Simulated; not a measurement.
# In2Ni3Se2 (R-3m): from the listed cell to zero pressure, part 3 of 4

Aim: the volume at which the pressure of In2Ni3Se2 (R-3m) vanishes.

DFT r²SCAN, scalar-relativistic, plane waves, PAW. Earlier steps stand in the parts before.

## (4) A new volume, run 3

input.yaml

```yaml
crystal:
  lattice:
    - [2.7214206567, 1.5712129487, 4.7535583699]
    - [-2.7214206567, 1.5712129487, 4.7535583699]
    - [0.0, -3.1424258974, 4.7535583699]
  atoms:
    - { symbol: In, position: [0.0, 0.0, 0.0] }
    - { symbol: In, position: [0.5, 0.5, 0.5] }
    - { symbol: Ni, position: [0.0, 0.0, 0.5], spin: 0.12 }
    - { symbol: Ni, position: [0.0, 0.5, 0.0], spin: 0.12 }
    - { symbol: Ni, position: [0.5, 0.0, 0.0], spin: 0.12 }
    - { symbol: Se, position: [0.2808794685, 0.2808794685, 0.2808794685] }
    - { symbol: Se, position: [0.7191205315, 0.7191205315, 0.7191205315] }
basis:
  ecutwfc: 500
  ecutrho_ratio: 4
kpoints:
  mp_grid: { grid: [8, 8, 8] }
hamiltonian:
  xc: r2scan
scf:
  occupations: { method: gaussian, width: 0.05 }
output:
  forces: true
  stress: true
  eigenvalues: true
  populations: true
magnetization:
  spin_polarized: true
relax:
  f_tol: 0.01
  max_steps: 40
  cell: { stress_tol: 0.1, fix: [volume] }
```

On the command line:

```
dft run input.yaml --threads 4 --pin off --max-ram 10240MiB --backend cpu --events-out ev --progress --plain --runs-dir out
```

What it wrote:

```text
Warning: RAYON_NUM_THREADS=4 ignored (pool sized by the plan → 4); use --threads N
Engine: dft, x86_64-unknown-linux-gnu
Pseudopotentials: kind: paw
Pseudopotential: In, paw, valence charge 13, recommended cutoff 500 eV (meta_gga), In.paw
Pseudopotential: Ni, paw, valence charge 18, recommended cutoff 500 eV (meta_gga), Ni.paw
Pseudopotential: Se, paw, valence charge 16, recommended cutoff 500 eV (meta_gga), Se.paw
Functional definition: r2SCAN
  parameter k0 = 0.174
  parameter k1 = 0.065
  parameter a1 = 4.9479
  exchange = r2scan_x(k0 = k0, k1 = k1, a1 = a1)
  correlation = r2scan_c
Crystal: 7 atoms, lattice volume = 121.955 Å³
Basis set: ecut = 500 eV, 3089 PW (Γ), exchange–correlation on 180×180×180 points (64 copies of the dense FFT grid, shifted against one another)
Bands: 68, of which v1, the nominal top of the filled ones, is band 56 counted from 1 (55 counted from 0)
Symmetry: 12 space group operations
Space group: R-3m (ITA 166), of the structure as read, at distance tolerance 5.0e-5 Å
Magnetic group: BNS 166.97 (UNI 1327), of the structure as read, at distance tolerance 5.0e-5 Å
k-points: 65 of 512
Non-local potential: In, projectors of the file, l = 0: 2, l = 1: 2, l = 2: 2, l = 3: 2
Non-local potential: Ni, projectors of the file, l = 0: 3, l = 1: 2, l = 2: 3, l = 3: 1
Non-local potential: Se, projectors of the file, l = 0: 2, l = 1: 2, l = 2: 3, l = 3: 1
PAW form: soft (Blöchl's): semilocal exchange-correlation on the pseudo side does not see the compensation charge
PAW frozen core: In, regenerated for the run's functional (the file was generated under x = pbe(κ = 0.804, μ = 0.2195149727645171), c = pbe(β = 0.06672455060314922))
PAW frozen core: Ni, regenerated for the run's functional (the file was generated under x = pbe(κ = 0.804, μ = 0.2195149727645171), c = pbe(β = 0.06672455060314922))
PAW frozen core: Se, regenerated for the run's functional (the file was generated under x = pbe(κ = 0.804, μ = 0.2195149727645171), c = pbe(β = 0.06672455060314922))
PAW one-centre angular grid: In, 590 points (default); XC on 289 of its mesh's 2783 points in the sphere
PAW one-centre angular grid: Ni, 590 points (default); XC on 160 Gauss nodes
PAW one-centre angular grid: Se, 590 points (default); XC on 160 Gauss nodes
Initial density: superposition of atomic densities (chi_scale 0.1, normalization cell, long waves kept (reshape's long-wave potential 0.01 eV rms))
Starting moments: Σ|m| = 0.36 μB on 3 of 7 sites
Initial wavefunctions: pseudopotential atomic-orbital guess
Functional: x = r2scan, c = r2scan; τ floored in thin density (d = 2e-4 eV/Å³)
SCF iter   1: F=—  HF=-39712.927609 eV  |F-HF|=—  |Δ(HF+E_count)|=         —  Δρ=8.75e-2 (↑8.05e-2 ↓8.75e-2)  dr2=3.75e1  dr2_τ=5.86e-2  dr2_m=1.58e-2  M=0.125 μB ∫|m|=0.233 μB  β_m=0.46  ethr=3.10e-3  ⟨swp⟩=5.4  Hψ=29899  notcnv=0  defer=95
Mixer restart at iter 1: flushing history
preconditioner: auto → Kerker (q_TF=auto, 2.690 Å⁻¹)  [metal: Δε(μ)=0.003 eV  Ē_g=11.784 eV  σ=0.050 eV  W_gap=0.03  n_scr=46 (ndim 8)  ℏωp=27.7 eV  f_vac=0.000  D(μ)=2.16/eV (n_scr^D=14)]
spin=Collinear: Kerker preconditioning applied to the charge; magnetization (m = ρ↑ − ρ↓) channel mixes plain (no charge-response kernel on spin).
SCF iter   2: F=—  HF=-39717.309509 eV  |F-HF|=—  |Δ(HF+E_count)|=    4.38e0  Δρ=3.20e-2 (↑2.94e-2 ↓3.20e-2)  dr2=1.02e1  dr2_τ=2.15e-2  dr2_m=3.26e-3  M=0.159 μB ∫|m|=0.245 μB  β_m=1.00  ethr=3.10e-3  ⟨swp⟩=3.0  Hψ=19392  notcnv=0  defer=602  κ⁻¹=1.0e0(r=1)
SCF iter   3: F=—  HF=-39718.592971 eV  |F-HF|=—  |Δ(HF+E_count)|=    1.28e0  Δρ=2.15e-2 (↑2.01e-2 ↓2.15e-2)  dr2=5.86e0  dr2_τ=4.26e-3  dr2_m=1.18e-3  M=0.139 μB ∫|m|=0.231 μB  β_m=0.30  ethr=3.10e-3  ⟨swp⟩=2.2  Hψ=11295  notcnv=0  defer=582  κ⁻¹=2.7e-2(r=2)
SCF iter   4: F=—  HF=-39716.689123 eV  |F-HF|=—  |Δ(HF+E_count)|=    1.90e0  Δρ=2.12e-2 (↑1.95e-2 ↓2.12e-2)  dr2=1.03e0  dr2_τ=2.84e-3  dr2_m=2.97e-3  M=0.137 μB ∫|m|=0.230 μB  β_m=0.30  ethr=3.10e-3  ⟨swp⟩=3.2  Hψ=13842  notcnv=0  defer=590  κ⁻¹=2.8e-3(r=3)
SCF iter   5: F=—  HF=-39717.067514 eV  |F-HF|=—  |Δ(HF+E_count)|=   3.78e-1  Δρ=1.58e-2 (↑1.43e-2 ↓1.58e-2)  dr2=7.05e-1  dr2_τ=2.75e-3  dr2_m=1.82e-3  M=0.135 μB ∫|m|=0.222 μB  β_m=1.00  ethr=9.21e-4  ⟨swp⟩=3.2  Hψ=14484  notcnv=0  defer=564  κ⁻¹=1.6e-3(r=4)
SCF iter   6: F=—  HF=-39718.295242 eV  |F-HF|=—  |Δ(HF+E_count)|=    1.23e0  Δρ=6.04e-3 (↑5.56e-3 ↓6.04e-3)  dr2=1.65e-1  dr2_τ=2.71e-4  dr2_m=1.17e-4  M=0.156 μB ∫|m|=0.216 μB  β_m=1.00  ethr=6.30e-4  ⟨swp⟩=3.0  Hψ=13478  notcnv=0  defer=564  κ⁻¹=1.3e-4(r=5)
SCF iter   7: F=—  HF=-39718.289656 eV  |F-HF|=—  |Δ(HF+E_count)|=         —  Δρ=3.35e-3 (↑2.70e-3 ↓3.35e-3)  dr2=4.87e-2  dr2_τ=9.50e-5  dr2_m=2.72e-4  M=0.176 μB ∫|m|=0.235 μB  β_m=1.00  ethr=1.48e-4  ⟨swp⟩=2.0  Hψ=11230  notcnv=0  defer=566
Mixer restart at iter 7: flushing history
SCF iter   8: F=—  HF=-39718.290023 eV  |F-HF|=—  |Δ(HF+E_count)|=   3.67e-4  Δρ=2.21e-3 (↑1.99e-3 ↓2.21e-3)  dr2=2.35e-2  dr2_τ=1.10e-4  dr2_m=8.90e-5  M=0.185 μB ∫|m|=0.248 μB  β_m=1.00  ethr=4.35e-5  ⟨swp⟩=2.0  Hψ=9203  notcnv=0  defer=566  κ⁻¹=1.0e0(r=1)
SCF iter   9: F=—  HF=-39718.291892 eV  |F-HF|=—  |Δ(HF+E_count)|=   1.87e-3  Δρ=1.08e-3 (↑1.08e-3 ↓1.02e-3)  dr2=5.86e-3  dr2_τ=1.57e-5  dr2_m=2.32e-5  M=0.203 μB ∫|m|=0.275 μB  β_m=1.00  ethr=2.10e-5  ⟨swp⟩=2.0  Hψ=11958  notcnv=0  defer=566  κ⁻¹=1.9e-2(r=2)
SCF iter  10: F=—  HF=-39718.295510 eV  |F-HF|=—  |Δ(HF+E_count)|=   3.62e-3  Δρ=1.13e-3 (↑1.13e-3 ↓8.90e-4)  dr2=5.33e-3  dr2_τ=4.63e-6  dr2_m=1.95e-5  M=0.220 μB ∫|m|=0.302 μB  β_m=1.00  ethr=5.23e-6  ⟨swp⟩=2.0  Hψ=16908  notcnv=0  defer=566  κ⁻¹=3.6e-3(r=3)
SCF iter  11: F=—  HF=-39718.293731 eV  |F-HF|=—  |Δ(HF+E_count)|=   1.78e-3  Δρ=1.12e-3 (↑5.55e-4 ↓1.12e-3)  dr2=1.79e-3  dr2_τ=3.44e-6  dr2_m=1.15e-4  M=0.237 μB ∫|m|=0.329 μB  β_m=1.00  ethr=4.76e-6  ⟨swp⟩=2.0  Hψ=12220  notcnv=0  defer=566  κ⁻¹=7.1e-4(r=4)
SCF iter  12: F=—  HF=-39718.294902 eV  |F-HF|=—  |Δ(HF+E_count)|=   1.17e-3  Δρ=2.87e-4 (↑2.70e-4 ↓2.87e-4)  dr2=1.91e-4  dr2_τ=7.23e-7  dr2_m=4.38e-7  M=0.248 μB ∫|m|=0.346 μB  β_m=1.00  ethr=1.60e-6  ⟨swp⟩=2.0  Hψ=12612  notcnv=0  defer=566  κ⁻¹=2.5e-4(r=5)
SCF iter  13: F=—  HF=-39718.295302 eV  |F-HF|=—  |Δ(HF+E_count)|=   4.00e-4  Δρ=2.68e-4 (↑6.51e-5 ↓2.68e-4)  dr2=5.13e-5  dr2_τ=1.51e-7  dr2_m=1.96e-5  M=0.259 μB ∫|m|=0.362 μB  β_m=1.00  ethr=1.71e-7  ⟨swp⟩=2.0  Hψ=16499  notcnv=0  defer=566  κ⁻¹=1.3e-4(r=6)
SCF iter  14: F=—  HF=-39718.295309 eV  |F-HF|=—  |Δ(HF+E_count)|=   6.35e-6  Δρ=1.41e-4 (↑4.32e-5 ↓1.41e-4)  dr2=1.38e-5  dr2_τ=3.47e-8  dr2_m=7.81e-6  M=0.263 μB ∫|m|=0.369 μB  β_m=1.00  ethr=4.58e-8  ⟨swp⟩=2.3  Hψ=15030  notcnv=0  defer=566  κ⁻¹=6.6e-6(r=7)
SCF iter  15: F=—  HF=-39718.295353 eV  |F-HF|=—  |Δ(HF+E_count)|=   4.47e-5  Δρ=1.01e-4 (↑1.01e-4 ↓6.56e-5)  dr2=4.19e-6  dr2_τ=2.77e-8  dr2_m=7.38e-6  M=0.267 μB ∫|m|=0.376 μB  β_m=1.00  ethr=1.23e-8  ⟨swp⟩=2.0  Hψ=16149  notcnv=0  defer=566  κ⁻¹=4.3e-6(r=8)
SCF iter  16: F=—  HF=-39718.295423 eV  |F-HF|=—  |Δ(HF+E_count)|=   6.94e-5  Δρ=1.03e-4 (↑1.03e-4 ↓3.54e-5)  dr2=1.66e-5  dr2_τ=2.04e-8  dr2_m=1.48e-6  M=0.278 μB ∫|m|=0.394 μB  β_m=1.00  ethr=3.74e-9  ⟨swp⟩=3.0  Hψ=20473  notcnv=0  defer=566  κ⁻¹=1.4e-6(r=8)
SCF iter  17: F=—  HF=-39718.295422 eV  |F-HF|=—  |Δ(HF+E_count)|=   1.24e-6  Δρ=3.76e-5 (↑3.76e-5 ↓3.17e-5)  dr2=4.21e-7  dr2_τ=3.43e-9  dr2_m=1.24e-6  M=0.279 μB ∫|m|=0.396 μB  β_m=1.00  ethr=3.74e-9  ⟨swp⟩=2.0  Hψ=11810  notcnv=0  defer=566  κ⁻¹=1.6e-6(r=8)
SCF iter  18: F=—  HF=-39718.295443 eV  |F-HF|=—  |Δ(HF+E_count)|=   2.13e-5  Δρ=1.40e-5 (↑7.19e-6 ↓1.40e-5)  dr2=3.04e-7  dr2_τ=1.26e-9  dr2_m=4.39e-8  M=0.286 μB ∫|m|=0.408 μB  β_m=1.00  ethr=3.76e-10  ⟨swp⟩=3.0  Hψ=23457  notcnv=0  defer=566  κ⁻¹=1.0e-6(r=8)
SCF iter  19: F=—  HF=-39718.295450 eV  |F-HF|=—  |Δ(HF+E_count)|=   7.41e-6  Δρ=1.63e-5 (↑8.86e-6 ↓1.63e-5)  dr2=4.39e-7  dr2_τ=6.69e-10  dr2_m=2.02e-8  M=0.290 μB ∫|m|=0.414 μB  β_m=1.00  ethr=2.71e-10  ⟨swp⟩=3.0  Hψ=23214  notcnv=0  defer=566  κ⁻¹=1.5e-5(r=8)
SCF iter  20: F=—  HF=-39718.295451 eV  |F-HF|=—  |Δ(HF+E_count)|=   4.90e-7  Δρ=1.37e-5 (↑9.03e-6 ↓1.37e-5)  dr2=3.95e-7  dr2_τ=3.89e-10  dr2_m=7.05e-9  M=0.291 μB ∫|m|=0.416 μB  β_m=1.00  ethr=2.71e-10  ⟨swp⟩=2.0  Hψ=16217  notcnv=0  defer=566  κ⁻¹=2.5e-5(r=8)
SCF iter  21: F=—  HF=-39718.295451 eV  |F-HF|=—  |Δ(HF+E_count)|=   5.02e-8  Δρ=1.53e-6 (↑1.26e-6 ↓1.53e-6)  dr2=6.92e-9  dr2_τ=3.75e-11  dr2_m=2.31e-10  M=0.291 μB ∫|m|=0.416 μB  β_m=1.00  ethr=2.71e-10  ⟨swp⟩=2.0  Hψ=10965  notcnv=0  defer=566  κ⁻¹=9.9e-6(r=8)
SCF iter  22: F=-39718.295451 eV  HF=-39718.295451 eV  |F-HF|=6.45e-9  |Δ(HF+E_count)|=   4.62e-8  Δρ=1.52e-6 (↑1.52e-6 ↓1.45e-6)  dr2=9.84e-9  dr2_τ=1.30e-11  dr2_m=1.67e-11  M=0.291 μB ∫|m|=0.416 μB  ethr=6.18e-12  ⟨swp⟩=8.8  Hψ=45807  notcnv=0
SCF 1 converged in 22 iterations: F = -39718.295451 eV  dr2 = 9.84e-9
relax step   1: F+E_penalty+E_count = -39718.29545082 eV  Δ(F+E_penalty+E_count) = +0.000e0 eV  max|allowed force component| = 1.829e-1 eV/Å  Δτ_max = 0.0000 Å  P = -0.827 GPa  Ω = 121.955 Å³  fix = [volume]  reactions: volume -0.827 GPa  (22 SCF iters, dr2 threshold 1.00e-7 eV, accepted)
[... 21 lines left out ...]
relax step   2: F+E_penalty+E_count = -39718.29752716 eV  Δ(F+E_penalty+E_count) = -2.076e-3 eV  max|allowed force component| = 3.903e-2 eV/Å  Δτ_max = 0.0102 Å  P = -1.116 GPa  Ω = 121.955 Å³  fix = [volume]  reactions: volume -1.116 GPa  (13 SCF iters, dr2 threshold 7.00e-7 eV, accepted)
[... 14 lines left out ...]
relax step   3: F+E_penalty+E_count = -39718.29764576 eV  Δ(F+E_penalty+E_count) = -1.186e-4 eV  max|allowed force component| = 1.078e-2 eV/Å  Δτ_max = 0.0016 Å  P = -1.173 GPa  Ω = 121.955 Å³  energy of the carried Pulay correction = -9.801e-18 eV  fix = [volume]  reactions: volume -1.173 GPa  (10 SCF iters, dr2 threshold 9.52e-8 eV, accepted)
[... 16 lines left out ...]
relax step   4: F+E_penalty+E_count = -39718.29767228 eV  Δ(F+E_penalty+E_count) = -2.652e-5 eV  max|allowed force component| = 1.008e-4 eV/Å  Δτ_max = 0.0004 Å  P = -1.196 GPa  Ω = 121.955 Å³  energy of the carried Pulay correction = -9.801e-18 eV  fix = [volume]  reactions: volume -1.196 GPa  (11 SCF iters, dr2 threshold 7.27e-9 eV, accepted)
[... 18 lines left out ...]
relax step   5: F+E_penalty+E_count = -39718.29767270 eV  Δ(F+E_penalty+E_count) = -4.253e-7 eV  max|allowed force component| = 8.649e-5 eV/Å  Δτ_max = 0.0000 Å  P = -1.196 GPa  Ω = 121.955 Å³  fix = [volume]  reactions: volume -1.196 GPa  stress off target by 6.31e-3 GPa on what of the cell is left free  SCF on the basis re-selected at this cell (its energy is not comparable with the rows above)  (13 SCF iters)
basis re-selected at this cell: Δ(F+E_penalty+E_count) = -4.253e-7 eV, ΔP = +0.000 GPa vs the last step (what re-selecting the basis moved, of the pressure what is left beyond the Pulay correction that the steps carried, after the strain that the cell walked since its last selection, with what the two solves' SCF thresholds leave and, on support functions, any second-order correction that the steps lacked; it is no measure of the basis error at this ecutwfc). This SCF's stress stands 6.31e-3 GPa from its target on what of the cell is left free (relax.cell.stress_tol is 1.00e-1 GPa) and its largest allowed force component is 8.65e-5 eV/Å (relax.f_tol is 1.00e-2 eV/Å): within both
SCF converged after 13 iterations
Stability not checked: this state was not tested for a lower state beside it, because the mixer in use, unlike msr1, does not test its closes by its own steps (another_mixer; see scf.mixing.algorithm and scf.lower_state_search)
Magnetization: 0.3093 μB (56.1546 up, 55.8454 down)
Absolute magnetization: 0.4419 μB (∫|ρ↑−ρ↓|, with the PAW one-centre terms)
Spin contamination: 0.0094 ħ² per cell (⟨S²⟩ above its minimum at these occupations)
Per-site moments (μB) at R_I (Å): [(-0.0019430926928968248, 1.1739452153874048), (0.003889301655002895, 1.1237652125670206), (0.10424051091889561, 0.9365903763936799), (0.10424051091889522, 0.93659037639368), (0.10424051091889568, 0.93659037639368), (0.00938329290344588, 0.9365903763936811), (0.00938329290344591, 0.9365903763936799)]
Free energy (F): -39718.297673 eV
Harris-Foulkes:  -39718.297673 eV  (|F-HF|=1.89e-10)
Internal energy: -39718.294523 eV  (E = F + TS)
E sigma→0 (E₀):  -39718.296098 eV
Entropy (-TS):   -0.003150 eV (-0.450 meV/atom)
Fermi energy:    13.074858 eV
--- Per-component energies (eV) ---
  E_band       = -1839.976682
  E_kinetic    = 1577.389368
  E_local      = -20216.383391  (includes V_loc(G=0)·N_el)
  E_nonlocal   = 1483.920420
  E_hartree    = 8981.292580
  E_xc         = -835.046573
  E_vxc        = -775.551710  (∫ρ·V_xc dr)
  E_paw        = -17167.145391  (= ΣΔE_a)
  E_vpaw       = -1922.750659  (= ΣTr[D̂ρ^β])
  E_aug_tail   = 0.000308  (compensation charges beyond the density's cutoff)
  E_vtau       = 50.816169  (kinetic-family band-sum trace: ∫τ·v_τ [+ j·A + Jᵃ·Aᵃ] dr)
  E_ewald      = -13539.823191
  E_core_change = -2.498655  (= ΣΔE_core)
  E_smearing   = -0.003150  (= −TS)
  E_closure    = -0.000000  (closes the sum)
  Σ components = -39718.297673   (vs F -39718.297673, Δ=0.00e0)
--- Forces (eV/Å), atoms counted from 1 ---
  atom   1  In     0.00000000     0.00000000    -0.00000000
  atom   2  In     0.00000000     0.00000000     0.00000000
  atom   3  Ni     0.00000000     0.00000000    -0.00000000
  atom   4  Ni     0.00000000    -0.00000000     0.00000000
  atom   5  Ni     0.00000000     0.00000000     0.00000000
  atom   6  Se    -0.00000000    -0.00000000    -0.00008649
  atom   7  Se     0.00000000     0.00000000     0.00008649
  max |Σ_I F_I| component: 4.63e-18 eV/Å
--- Stress (GPa, compression-positive) ---
       -1.198851      -0.000000      -0.000000
       -0.000000      -1.198851       0.000000
       -0.000000       0.000000      -1.189392
  P = ⅓ Tr σ = -1.1957 GPa (-11.957 kbar)
--- Band table (eV; the first three rows and the last of 130) ---
  k-point 0 ↑: bands = ["-93.8043", "-93.7992", "-93.7992", "-53.0948", "-53.0683", "-53.0683", "-52.5990", "-52.5990", "-52.5843", "-52.5752", "-52.5487", "-52.5487", "-36.1958", "-36.1958", "-36.1940", "-36.1940", "-36.1816", "-36.1816", "-36.1806", "-36.1806", "-36.1708", "-36.1704", "-2.4655", "-2.2755", "-2.2755", "-2.2050", "-2.2050", "-2.1112", "-2.0998", "-2.0181", "-2.0181", "-1.9831", "-1.9831", "-0.8185", "6.2678", "6.9669", "7.4379", "7.4379", "8.4003", "8.8305", "9.4959", "9.4959", "10.3728", "10.3728", "10.6073", "10.9788", "10.9788", "11.1929", "11.4157", "11.4157", "11.5082", "11.6095", "11.6095", "11.8121", "11.8121", "12.3800", "12.6027", "12.6027", "13.2676", "13.5423", "16.8681", "16.8681", "18.4020", "18.4020", "18.5732", "21.5977", "23.5805", "23.5805"]
[... 3 lines left out ...]
--- Relaxed structure (4 steps of the walk, 4 accepted, 1 SCFs on fresh bases) ---
  F+E_penalty+E_count = -39718.29767270 eV   max|allowed force component| = 8.649e-5 eV/Å   (the final SCF, on the basis selected at the relaxed cell)
  cell:  # Å, volume = 121.9553 Å³
    - [2.7242793031927777, 1.572863389046076, 4.743587576111911]
    - [-2.7242793031927777, 1.572863389046076, 4.743587576111911]
    - [-3.69187328363563e-19, -3.145726778092152, 4.743587576111911]
  atoms:
    - { symbol: In, position: [-2.1722116722992195e-20, -2.1722116722992228e-20, -2.172211672299209e-20] }
    - { symbol: In, position: [0.5, 0.5, 0.5] }
    - { symbol: Ni, position: [0.0, 0.0, 0.5] }
    - { symbol: Ni, position: [2.7755575615628914e-17, 0.5, 0.0] }
    - { symbol: Ni, position: [0.5, 2.7755575615628914e-17, 0.0] }
    - { symbol: Se, position: [0.2817335407137628, 0.2817335407137628, 0.2817335407137628] }
    - { symbol: Se, position: [0.7182664592862374, 0.7182664592862374, 0.7182664592862374] }
--- Löwdin populations: 7 sites ---
  site symbol       q [e]    m [muB]
     0     In     13.2226    -0.0118
     1     In     13.3360    -0.0101
     2     Ni     17.4908     0.0976
     3     Ni     17.4908     0.0976
     4     Ni     17.4908     0.0976
     5     Se     16.1972     0.0260
     6     Se     16.1972     0.0260
  spilling = 0.005129 (of n_electrons = 112.000000)
```

Run time: 2 min. Hardware: 4 threads of Intel Xeon 6975P-C (Granite Rapids), shared host; peak memory 1.7 GiB.

How the relaxation went:

| step | energy from step 1 (meV/atom) | largest force component (eV/Å) | pressure (GPa) | volume (Å³/atom) |
| --- | --- | --- | --- | --- |
| 1 | 0.0 | 0.183 | -0.83 | 17.422 |
| 2 | -0.3 | 0.039 | -1.12 | 17.422 |
| 3 | -0.3 | 0.011 | -1.17 | 17.422 |
| 4 | -0.3 | 0.000 | -1.20 | 17.422 |
| 5 | -0.3 | 0.000 | -1.20 | 17.422 |

Step 1 is the start. Step 5 repeats the geometry before it on a plane-wave basis chosen anew for the final cell, which leaves the energy as it was. The run keeps the 12 symmetry operations that it found, so it can't reach a distortion that breaks them.

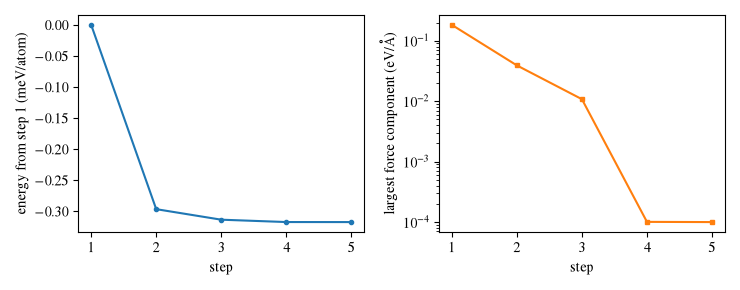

Energy (left) and largest force (right) by step.

Read off: volume 17.422 Å³/atom, pressure -1.20 GPa, metallic, moments in the atoms' spheres Ni 0.10 μB.

[end of part 3 of 4]
